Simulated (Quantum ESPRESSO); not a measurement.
Band-structure run of SnSe₂ (part 1 of 2)

The run: band-structure run of SnSe₂ (P-3m1, 3 atoms in the cell). Method and program: Kohn-Sham DFT of a periodic cell, r2SCAN, SG15 PBE 1.2, no spin polarisation (Quantum ESPRESSO 7.5).

The structure derives from an entry of the Crystallography Open Database.

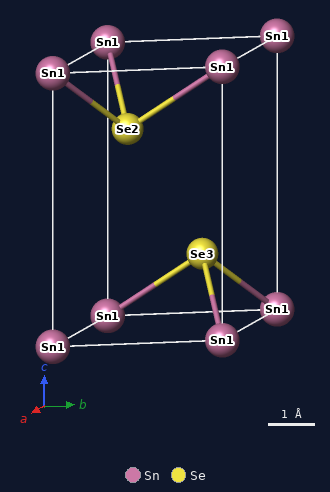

**Figure 1.** The structure as given in the input (ball-and-stick view of the cell of the calculation, seen slightly off an axis; atoms are numbered from 1 in the order of the input). An atom can appear more than once, as a periodic image. Near neighbours in the periodic cell (some may lie outside the picture): Sn has 6 Se at 2.68 Å; Se has 3 Sn at 2.68 Å.

Input
```
&CONTROL
  calculation = 'scf'
  prefix = 'pwscf'
  outdir = './tmp'
  pseudo_dir = './pseudo'
  tprnfor = .true.
  tstress = .true.
  disk_io = 'low'
/
&SYSTEM
  ibrav = 0
  celldm(1) = 8
  nat = 3
  ntyp = 2
  ecutwfc = 70
  nbnd = 20
  input_dft = 'r2scan'
  occupations = 'smearing'
  smearing = 'fd'
  degauss = 0.00367493
  nosym = .true.
/
&ELECTRONS
  conv_thr = 1d-08
  electron_maxstep = 120
  mixing_beta = 0.5
/
ATOMIC_SPECIES
Sn   118.7100 Sn_ONCV_PBE-1.2.upf
Se    78.9710 Se_ONCV_PBE-1.2.upf
CELL_PARAMETERS alat
  0.9002182826186   0.0000000000000   0.0000000000000
 -0.4501091413093   0.7796119016936   0.0000000000000
  0.0000000000000   0.0000000000000   1.4494199375880
ATOMIC_POSITIONS crystal
Sn     0.0000000000    0.0000000000    0.0000000000
Se     0.6666666667    0.3333333333    0.7510000000
Se     0.3333333333    0.6666666667    0.2490000000
K_POINTS automatic
6 6 4 0 0 0
```

File bands.in
```
&CONTROL
  calculation = 'bands'
  prefix = 'pwscf'
  outdir = './tmp'
  pseudo_dir = './pseudo'
  disk_io = 'low'
  verbosity = 'high'
/
&SYSTEM
  ibrav = 0
  celldm(1) = 8
  nat = 3
  ntyp = 2
  ecutwfc = 70
  nbnd = 20
  input_dft = 'r2scan'
  occupations = 'smearing'
  smearing = 'fd'
  degauss = 0.00367493
  nosym = .true.
/
&ELECTRONS
  conv_thr = 1d-08
  electron_maxstep = 120
  mixing_beta = 0.5
  diago_full_acc = .true.
  startingwfc = 'random'
/
ATOMIC_SPECIES
Sn   118.7100 Sn_ONCV_PBE-1.2.upf
Se    78.9710 Se_ONCV_PBE-1.2.upf
CELL_PARAMETERS alat
  0.9002182826186   0.0000000000000   0.0000000000000
 -0.4501091413093   0.7796119016936   0.0000000000000
  0.0000000000000   0.0000000000000   1.4494199375880
ATOMIC_POSITIONS crystal
Sn     0.0000000000    0.0000000000    0.0000000000
Se     0.6666666667    0.3333333333    0.7510000000
Se     0.3333333333    0.6666666667    0.2490000000
K_POINTS crystal
60
 0.0000000000  0.0000000000  0.0000000000 1
 0.0714285714  0.0000000000  0.0000000000 1
 0.1428571429  0.0000000000  0.0000000000 1
 0.2142857143  0.0000000000  0.0000000000 1
 0.2857142857  0.0000000000  0.0000000000 1
 0.3571428571  0.0000000000  0.0000000000 1
 0.4285714286  0.0000000000  0.0000000000 1
 0.5000000000  0.0000000000  0.0000000000 1
 0.4583333333  0.0833333333  0.0000000000 1
 0.4166666667  0.1666666667  0.0000000000 1
 0.3750000000  0.2500000000  0.0000000000 1
 0.3333333333  0.3333333333  0.0000000000 1
 0.2962962963  0.2962962963  0.0000000000 1
 0.2592592593  0.2592592593  0.0000000000 1
 0.2222222222  0.2222222222  0.0000000000 1
 0.1851851852  0.1851851852  0.0000000000 1
 0.1481481481  0.1481481481  0.0000000000 1
 0.1111111111  0.1111111111  0.0000000000 1
 0.0740740741  0.0740740741  0.0000000000 1
 0.0370370370  0.0370370370  0.0000000000 1
 0.0000000000  0.0000000000  0.0000000000 1
 0.0000000000  0.0000000000  0.1250000000 1
 0.0000000000  0.0000000000  0.2500000000 1
 0.0000000000  0.0000000000  0.3750000000 1
 0.0000000000  0.0000000000  0.5000000000 1
 0.0625000000  0.0000000000  0.5000000000 1
 0.1250000000  0.0000000000  0.5000000000 1
 0.1875000000  0.0000000000  0.5000000000 1
 0.2500000000  0.0000000000  0.5000000000 1
 0.3125000000  0.0000000000  0.5000000000 1
 0.3750000000  0.0000000000  0.5000000000 1
 0.4375000000  0.0000000000  0.5000000000 1
 0.5000000000  0.0000000000  0.5000000000 1
 0.4666666667  0.0666666667  0.5000000000 1
 0.4333333333  0.1333333333  0.5000000000 1
 0.4000000000  0.2000000000  0.5000000000 1
 0.3666666667  0.2666666667  0.5000000000 1
 0.3333333333  0.3333333333  0.5000000000 1
 0.3030303030  0.3030303030  0.5000000000 1
 0.2727272727  0.2727272727  0.5000000000 1
 0.2424242424  0.2424242424  0.5000000000 1
 0.2121212121  0.2121212121  0.5000000000 1
 0.1818181818  0.1818181818  0.5000000000 1
 0.1515151515  0.1515151515  0.5000000000 1
 0.1212121212  0.1212121212  0.5000000000 1
 0.0909090909  0.0909090909  0.5000000000 1
 0.0606060606  0.0606060606  0.5000000000 1
 0.0303030303  0.0303030303  0.5000000000 1
 0.0000000000  0.0000000000  0.5000000000 1
 0.5000000000  0.0000000000  0.5000000000 1
 0.5000000000  0.0000000000  0.3750000000 1
 0.5000000000  0.0000000000  0.2500000000 1
 0.5000000000  0.0000000000  0.1250000000 1
 0.5000000000  0.0000000000  0.0000000000 1
 0.3333333333  0.3333333333  0.0000000000 1
 0.3333333333  0.3333333333  0.1000000000 1
 0.3333333333  0.3333333333  0.2000000000 1
 0.3333333333  0.3333333333  0.3000000000 1
 0.3333333333  0.3333333333  0.4000000000 1
 0.3333333333  0.3333333333  0.5000000000 1
```

Hardware: 2 threads of Intel Xeon (Sapphire Rapids), 32 GiB of memory available, shared host.

Command:
```bash
OMP_NUM_THREADS=1 mpirun -n 2 pw.x -nk 2 -in pw.in > pw.out
OMP_NUM_THREADS=1 mpirun -n 2 pw.x -nk 2 -in bands.in > bands.out
```

Output
```
This program is part of the open-source Quantum ESPRESSO suite
     for quantum simulation of materials; please cite
         "P. Giannozzi et al., J. Phys.:Condens. Matter 21 395502 (2009);
         "P. Giannozzi et al., J. Phys.:Condens. Matter 29 465901 (2017);
         "P. Giannozzi et al., J. Chem. Phys. 152 154105 (2020);
          URL
     in publications or presentations arising from this work. More details at

     IMPORTANT: XC functional enforced from input :
     Exchange-correlation= R2SCAN
                           (   0   0   0   0   0 497 498)
     Any further DFT definition will be discarded
     Please, verify this is what you really want

     K-points division:     npool     =       2
     Subspace diagonalization in iterative solution of the eigenvalue problem:
     a serial algorithm will be used

     G-vector sticks info
     --------------------
     sticks:   dense  smooth     PW     G-vecs:    dense   smooth      PW
     Sum        1003    1003    313                41275    41275    7055

     Using Slab Decomposition

     bravais-lattice index     =            0
     lattice parameter (alat)  =       8.0000  a.u.
     unit-cell volume          =     520.8234 (a.u.)^3
     number of atoms/cell      =            3
     number of atomic types    =            2
     number of electrons       =        26.00
     number of Kohn-Sham states=           20
     kinetic-energy cutoff     =      70.0000  Ry
     charge density cutoff     =     280.0000  Ry
     scf convergence threshold =      1.0E-08
     mixing beta               =       0.5000
     number of iterations used =            8  plain     mixing
     Exchange-correlation= R2SCAN
                           (   0   0   0   0   0 497 498)

     celldm(1)=   8.000000  celldm(2)=   0.000000  celldm(3)=   0.000000
     celldm(4)=   0.000000  celldm(5)=   0.000000  celldm(6)=   0.000000

     crystal axes: (cart. coord. in units of alat)
               a(1) = (   0.900218   0.000000   0.000000 )
               a(2) = (  -0.450109   0.779612   0.000000 )
               a(3) = (   0.000000   0.000000   1.449420 )

     reciprocal axes: (cart. coord. in units 2 pi/alat)
               b(1) = (  1.110842  0.641345 -0.000000 )
               b(2) = (  0.000000  1.282689  0.000000 )
               b(3) = (  0.000000 -0.000000  0.689931 )

     PseudoPot. # 1 for Sn read from file:
     Sn_ONCV_PBE-1.2.upf
     Pseudo is Norm-conserving, Zval = 14.0
     Generated using ONCVPSP code by D. R. Hamann
     Using radial grid of  602 points,  6 beta functions with:
                l(1) =   0
                l(2) =   0
                l(3) =   1
                l(4) =   1
                l(5) =   2
                l(6) =   2

     PseudoPot. # 2 for Se read from file:
     Se_ONCV_PBE-1.2.upf
     Pseudo is Norm-conserving, Zval =  6.0
     Generated using ONCVPSP code by D. R. Hamann
     Using radial grid of  602 points,  6 beta functions with:
                l(1) =   0
                l(2) =   0
                l(3) =   1
                l(4) =   1
                l(5) =   2
                l(6) =   2

     atomic species   valence    mass     pseudopotential
     Sn               14.00   118.71000     Sn( 1.00)
     Se                6.00    78.97100     Se( 1.00)

     No symmetry found

   Cartesian axes

     site n.     atom                  positions (alat units)
         1        Sn     tau(   1) = (   0.0000000   0.0000000   0.0000000  )
         2        Se     tau(   2) = (   0.4501091   0.2598706   1.0885144  )
         3        Se     tau(   3) = (  -0.0000000   0.5197413   0.3609056  )

     number of k points=    76  Fermi-Dirac smearing, width (Ry)=  0.0037
                       cart. coord. in units 2pi/alat
        k(    1) = (   0.0000000   0.0000000   0.0000000), wk =   0.0138889
        k(    2) = (   0.0000000   0.0000000   0.1724828), wk =   0.0277778
        k(    3) = (   0.0000000   0.0000000  -0.3449656), wk =   0.0138889
        k(    4) = (   0.0000000   0.2137816   0.0000000), wk =   0.0277778
        k(    5) = (   0.0000000   0.2137816   0.1724828), wk =   0.0277778
        k(    6) = (   0.0000000   0.2137816  -0.3449656), wk =   0.0277778
        k(    7) = (   0.0000000   0.2137816  -0.1724828), wk =   0.0277778
        k(    8) = (   0.0000000   0.4275632   0.0000000), wk =   0.0277778
        k(    9) = (   0.0000000   0.4275632   0.1724828), wk =   0.0277778
        k(   10) = (   0.0000000   0.4275632  -0.3449656), wk =   0.0277778
        k(   11) = (   0.0000000   0.4275632  -0.1724828), wk =   0.0277778
        k(   12) = (   0.0000000  -0.6413447   0.0000000), wk =   0.0138889
        k(   13) = (   0.0000000  -0.6413447   0.1724828), wk =   0.0277778
        k(   14) = (   0.0000000  -0.6413447  -0.3449656), wk =   0.0138889
        k(   15) = (   0.1851403   0.1068908   0.0000000), wk =   0.0277778
        k(   16) = (   0.1851403   0.1068908   0.1724828), wk =   0.0277778
        k(   17) = (   0.1851403   0.1068908  -0.3449656), wk =   0.0277778
        k(   18) = (   0.1851403   0.1068908  -0.1724828), wk =   0.0277778
        k(   19) = (   0.1851403   0.3206724   0.0000000), wk =   0.0277778
        k(   20) = (   0.1851403   0.3206724   0.1724828), wk =   0.0277778
        k(   21) = (   0.1851403   0.3206724  -0.3449656), wk =   0.0277778
        k(   22) = (   0.1851403   0.3206724  -0.1724828), wk =   0.0277778
        k(   23) = (   0.1851403   0.5344540   0.0000000), wk =   0.0277778
        k(   24) = (   0.1851403   0.5344540   0.1724828), wk =   0.0277778
        k(   25) = (   0.1851403   0.5344540  -0.3449656), wk =   0.0277778
        k(   26) = (   0.1851403   0.5344540  -0.1724828), wk =   0.0277778
        k(   27) = (   0.1851403  -0.5344540   0.0000000), wk =   0.0277778
        k(   28) = (   0.1851403  -0.5344540   0.1724828), wk =   0.0277778
        k(   29) = (   0.1851403  -0.5344540  -0.3449656), wk =   0.0277778
        k(   30) = (   0.1851403  -0.5344540  -0.1724828), wk =   0.0277778
        k(   31) = (   0.1851403  -0.3206724   0.0000000), wk =   0.0277778
        k(   32) = (   0.1851403  -0.3206724   0.1724828), wk =   0.0277778
        k(   33) = (   0.1851403  -0.3206724  -0.3449656), wk =   0.0277778
        k(   34) = (   0.1851403  -0.3206724  -0.1724828), wk =   0.0277778
        k(   35) = (   0.1851403  -0.1068908   0.0000000), wk =   0.0277778
        k(   36) = (   0.1851403  -0.1068908   0.1724828), wk =   0.0277778
        k(   37) = (   0.1851403  -0.1068908  -0.3449656), wk =   0.0277778
        k(   38) = (   0.1851403  -0.1068908  -0.1724828), wk =   0.0277778
        k(   39) = (   0.3702806   0.2137816   0.0000000), wk =   0.0277778
        k(   40) = (   0.3702806   0.2137816   0.1724828), wk =   0.0277778
        k(   41) = (   0.3702806   0.2137816  -0.3449656), wk =   0.0277778
        k(   42) = (   0.3702806   0.2137816  -0.1724828), wk =   0.0277778
        k(   43) = (   0.3702806   0.4275632   0.0000000), wk =   0.0277778
        k(   44) = (   0.3702806   0.4275632   0.1724828), wk =   0.0277778
        k(   45) = (   0.3702806   0.4275632  -0.3449656), wk =   0.0277778
        k(   46) = (   0.3702806   0.4275632  -0.1724828), wk =   0.0277778
        k(   47) = (   0.3702806   0.6413447   0.0000000), wk =   0.0277778
        k(   48) = (   0.3702806   0.6413447   0.1724828), wk =   0.0277778
        k(   49) = (   0.3702806   0.6413447  -0.3449656), wk =   0.0277778
        k(   50) = (   0.3702806   0.6413447  -0.1724828), wk =   0.0277778
        k(   51) = (   0.3702806  -0.4275632   0.0000000), wk =   0.0277778
        k(   52) = (   0.3702806  -0.4275632   0.1724828), wk =   0.0277778
        k(   53) = (   0.3702806  -0.4275632  -0.3449656), wk =   0.0277778
        k(   54) = (   0.3702806  -0.4275632  -0.1724828), wk =   0.0277778
        k(   55) = (   0.3702806  -0.2137816   0.0000000), wk =   0.0277778
        k(   56) = (   0.3702806  -0.2137816   0.1724828), wk =   0.0277778
        k(   57) = (   0.3702806  -0.2137816  -0.3449656), wk =   0.0277778
        k(   58) = (   0.3702806  -0.2137816  -0.1724828), wk =   0.0277778
        k(   59) = (   0.3702806   0.0000000   0.0000000), wk =   0.0277778
        k(   60) = (   0.3702806   0.0000000   0.1724828), wk =   0.0277778
        k(   61) = (   0.3702806   0.0000000  -0.3449656), wk =   0.0277778
        k(   62) = (   0.3702806   0.0000000  -0.1724828), wk =   0.0277778
        k(   63) = (  -0.5554208  -0.3206724   0.0000000), wk =   0.0138889
        k(   64) = (  -0.5554208  -0.3206724   0.1724828), wk =   0.0277778
        k(   65) = (  -0.5554208  -0.3206724  -0.3449656), wk =   0.0138889
        k(   66) = (  -0.5554208  -0.1068908   0.0000000), wk =   0.0277778
        k(   67) = (  -0.5554208  -0.1068908   0.1724828), wk =   0.0277778
        k(   68) = (  -0.5554208  -0.1068908  -0.3449656), wk =   0.0277778
        k(   69) = (  -0.5554208  -0.1068908  -0.1724828), wk =   0.0277778
        k(   70) = (  -0.5554208   0.1068908   0.0000000), wk =   0.0277778
        k(   71) = (  -0.5554208   0.1068908   0.1724828), wk =   0.0277778
        k(   72) = (  -0.5554208   0.1068908  -0.3449656), wk =   0.0277778
        k(   73) = (  -0.5554208   0.1068908  -0.1724828), wk =   0.0277778
        k(   74) = (  -0.5554208  -0.9620171   0.0000000), wk =   0.0138889
        k(   75) = (  -0.5554208  -0.9620171   0.1724828), wk =   0.0277778
        k(   76) = (  -0.5554208  -0.9620171  -0.3449656), wk =   0.0138889

     Dense  grid:    41275 G-vectors     FFT dimensions: (  40,  40,  64)

     WARNING: libxc functional with ID  497 depends
      on external parameters: check the user_guide of
      QE if you need to modify them or to check their
      default values.

     WARNING: libxc functional with ID  498 depends
      on external parameters: check the user_guide of
      QE if you need to modify them or to check their
      default values.

     Initial potential from superposition of free atoms

     starting charge      25.8775, renormalised to      26.0000
     Starting wfcs are random

     Self-consistent Calculation

     iteration #  1     ecut=    70.00 Ry     beta= 0.50
     Davidson diagonalization with overlap
     ethr =  1.00E-02,  avg # of iterations =  9.1

     total energy              =    -157.63903890 Ry
     estimated scf accuracy    <      14.05109010 Ry

     iteration #  2     ecut=    70.00 Ry     beta= 0.50
     Davidson diagonalization with overlap
     ethr =  1.00E-02,  avg # of iterations =  1.0

     total energy              =    -157.79319109 Ry
     estimated scf accuracy    <       4.65504195 Ry

     iteration #  3     ecut=    70.00 Ry     beta= 0.50
     Davidson diagonalization with overlap
     ethr =  1.00E-02,  avg # of iterations =  1.0

     total energy              =    -157.78429247 Ry
     estimated scf accuracy    <       0.22465827 Ry

     iteration #  4     ecut=    70.00 Ry     beta= 0.50
     Davidson diagonalization with overlap
     ethr =  8.64E-04,  avg # of iterations =  2.1

     total energy              =    -157.81856270 Ry
     estimated scf accuracy    <       0.00465126 Ry

     iteration #  5     ecut=    70.00 Ry     beta= 0.50
     Davidson diagonalization with overlap
     ethr =  1.79E-05,  avg # of iterations =  6.9

     total energy              =    -157.81882328 Ry
     estimated scf accuracy    <       0.00040826 Ry

     iteration #  6     ecut=    70.00 Ry     beta= 0.50
     Davidson diagonalization with overlap
     ethr =  1.57E-06,  avg # of iterations =  3.1

     total energy              =    -157.81885572 Ry
     estimated scf accuracy    <       0.00007594 Ry

     iteration #  7     ecut=    70.00 Ry     beta= 0.50
     Davidson diagonalization with overlap
     ethr =  2.92E-07,  avg # of iterations =  1.9

     total energy              =    -157.81886319 Ry
     estimated scf accuracy    <       0.00000073 Ry

     iteration #  8     ecut=    70.00 Ry     beta= 0.50
     Davidson diagonalization with overlap
     ethr =  2.82E-09,  avg # of iterations =  2.7

     total energy              =    -157.81886348 Ry
     estimated scf accuracy    <       0.00000007 Ry

     iteration #  9     ecut=    70.00 Ry     beta= 0.50
     Davidson diagonalization with overlap
     ethr =  2.62E-10,  avg # of iterations =  2.0

     total energy              =    -157.81886349 Ry
     estimated scf accuracy    <       0.00000001 Ry

     iteration # 10     ecut=    70.00 Ry     beta= 0.50
     Davidson diagonalization with overlap
     ethr =  4.85E-11,  avg # of iterations =  2.0

     End of self-consistent calculation

          k = 0.0000 0.0000 0.0000 (  5191 PWs)   bands (ev):

   -14.0896 -14.0896 -14.0171 -14.0070 -14.0070  -7.5522  -5.6996   0.7522
     6.3253   6.3253   6.7076   6.7076   7.0539   8.2455  10.3980  11.9526
    11.9526  15.9034  16.7475  16.7477

          k = 0.0000 0.0000 0.1725 (  5173 PWs)   bands (ev):

   -14.0896 -14.0896 -14.0170 -14.0070 -14.0070  -7.4718  -5.8685   1.1723
     5.8772   6.2721   6.2721   6.7941   6.7941   9.1061  10.3940  11.8080
    11.8080  16.1519  16.3917  16.3918

          k = 0.0000 0.0000-0.3450 (  5178 PWs)   bands (ev):

   -14.0896 -14.0896 -14.0169 -14.0070 -14.0070  -7.3754  -6.0483   1.7040
     4.9675   6.2324   6.2325   6.8680   6.8680   9.6127  10.3600  11.6706
    11.6707  15.8096  16.1346  16.1346

          k = 0.0000 0.2138 0.0000 (  5171 PWs)   bands (ev):

   -14.1095 -14.0804 -14.0149 -14.0061 -14.0034  -7.2651  -5.5122   0.7531
     4.2853   5.4895   5.5044   6.9833   7.0385   9.4444  11.1177  12.2709
    12.4479  14.9308  15.9811  17.0234

          k = 0.0000 0.2138 0.1725 (  5161 PWs)   bands (ev):

   -14.1095 -14.0804 -14.0150 -14.0060 -14.0034  -7.1863  -5.6672   1.0009
     4.5823   5.4506   5.5942   6.2602   6.8069   9.2123  11.5332  12.6165
    12.6663  14.9159  15.8471  16.6612

          k = 0.0000 0.2138-0.3450 (  5176 PWs)   bands (ev):

   -14.1096 -14.0804 -14.0150 -14.0060 -14.0034  -7.0927  -5.8344   1.3384
     4.5932   5.3263   5.6052   5.8352   6.8082   9.3497  11.5465  12.4360
    12.8931  14.5361  15.9540  16.8216

          k = 0.0000 0.2138-0.1725 (  5161 PWs)   bands (ev):

   -14.1095 -14.0804 -14.0149 -14.0060 -14.0034  -7.1871  -5.6676   1.0664
     4.2545   5.3780   5.4988   6.6338   6.9874   9.6121  11.1914  12.2763
    12.4440  14.5612  16.0211  17.0486

          k = 0.0000 0.4276 0.0000 (  5142 PWs)   bands (ev):

   -14.1522 -14.0686 -14.0266 -13.9895 -13.9851  -6.4935  -5.1846   0.1415
     2.8715   4.1376   4.6133   6.5246   6.8874   8.6529  11.4339  12.8729
    13.3834  14.2050  16.6616  17.5700

          k = 0.0000 0.4276 0.1725 (  5162 PWs)   bands (ev):

   -14.1523 -14.0687 -14.0266 -13.9895 -13.9850  -6.4245  -5.2836   0.0481
     3.0940   4.5197   4.7083   6.1138   6.6679   8.1848  11.7909  13.3034
    13.9374  14.4564  16.0776  17.0696

          k = 0.0000 0.4276-0.3450 (  5134 PWs)   bands (ev):

   -14.1525 -14.0687 -14.0267 -13.9895 -13.9850  -6.3441  -5.4010   0.1418
     2.7709   4.7776   5.0656   5.9069   6.5299   8.3731  11.9103  12.9390
    13.4823  14.0440  17.3192  17.6621

          k = 0.0000 0.4276-0.1725 (  5162 PWs)   bands (ev):

   -14.1523 -14.0686 -14.0266 -13.9895 -13.9850  -6.4265  -5.2890   0.2413
     2.6066   4.3551   4.6717   6.7282   6.7543   8.6799  11.5176  12.7035
    13.0433  13.8227  17.2272  18.4515

          k = 0.0000-0.6413 0.0000 (  5158 PWs)   bands (ev):
```
